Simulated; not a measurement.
# Single-point calculation, with input and output: Zn3S3

System: Zn3S3.
Method: RKS BHLYP-D4/def2-TZVP.

The geometry comes from this level: PBE0-D4/def2-SVP.

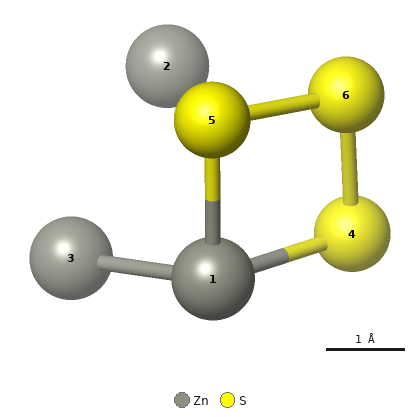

The input geometry (ball-and-stick view, seen at a tilt; atoms are numbered from 1 in the order of the input). Sticks mark near contacts. Bond lengths as drawn: S–S 2.12 Å, S–Zn 2.29 Å and Zn–Zn 2.42 Å.

The input
```yaml
crystal:
  periodic: [false, false, false]
  atoms:
    - {symbol: Zn, position_ang: [0.670463, -1.012746, -0.894056]}
    - {symbol: Zn, position_ang: [0.121401, 1.185366, 1.809425]}
    - {symbol: Zn, position_ang: [2.151096, -0.585450, 0.970400]}
    - {symbol: S, position_ang: [-1.319556, -1.320135, 0.186479]}
    - {symbol: S, position_ang: [0.105317, 1.115456, -1.504818]}
    - {symbol: S, position_ang: [-1.728721, 0.617509, -0.567421]}
basis:
  gaussian: {orbitals: def2-TZVP, initial_orbitals: start.molden}
hamiltonian: {xc: {name: BHLYP}, dispersion: d4}
scf: {omitted_lower_state_checks: [starts]}
output: {orbitals: {seedname: orbitals}}
```

Machine: 4 threads of Intel Xeon @ 2.50GHz, 11 GiB of memory available, shared host.

Run as:
```bash
dft run in.yaml --threads 4 --pin off --events-out ev --progress --plain --max-ram 8704MiB
```

The program's output
```
Functional definition: BHLYP
  name "BHLYP"
  cite "Becke, J. Chem. Phys. 98, 1372 (1993) doi:10.1063/1.464304"
  cite "Becke, Phys. Rev. A 38, 3098 (1988) doi:10.1103/PhysRevA.38.3098"
  cite "Lee, Yang & Parr, Phys. Rev. B 37, 785 (1988) doi:10.1103/PhysRevB.37.785"
  parameter a = 0.5
  exchange = (1 - a)*b88_x + a*exact_x
  correlation = lyp_c
these checks for a lower state are left out or cut short: starts
2652 factors; their error is unknown
mean field evaluation 1: about -177763.1142 eV, gradient 1.6e1 eV
mean field evaluation 2: about -177763.3457 eV, gradient 4.2e-1 eV
mean field evaluation 4: about -177764.0127 eV, gradient 3.2e-1 eV
mean field -177764.01275220 eV, -6532.7069758680 hartree, gradient 5.1e-5 eV, S^2 0.000000; 0 other end points of the search recorded, 0 dependent functions left out
reference -177764.01292171 eV, -6532.7069820974 hartree; 69, 69 occupied and 186, 186 virtual orbitals, 2652 factors
Total energy: -177764.74261778 eV, -6532.7337979334 hartree
Checks for a lower state left out: starts
```

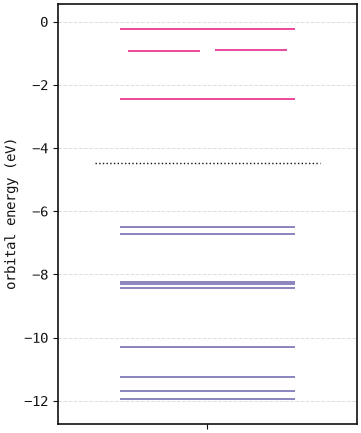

Orbital energies near the frontier; the dotted line parts filled from empty levels, and levels within 0.02 eV of each other stand side by side. Highest filled −6.50 eV, lowest empty −2.45 eV, 4.05 eV apart.

Results in brief

| quantity | value |
| --- | --- |
| outcome | converged |
| total energy | −177764.7426 eV |
| mean-field energy | −177764.0129 eV |
| dispersion energy | −0.7297 eV |
| SCF solution under orbital rotations | stable |
| HOMO | −6.50 eV |
| LUMO | −2.45 eV |
| wall time | 14 s (CPU time 51 s) |
| peak memory | 1.7 GiB |
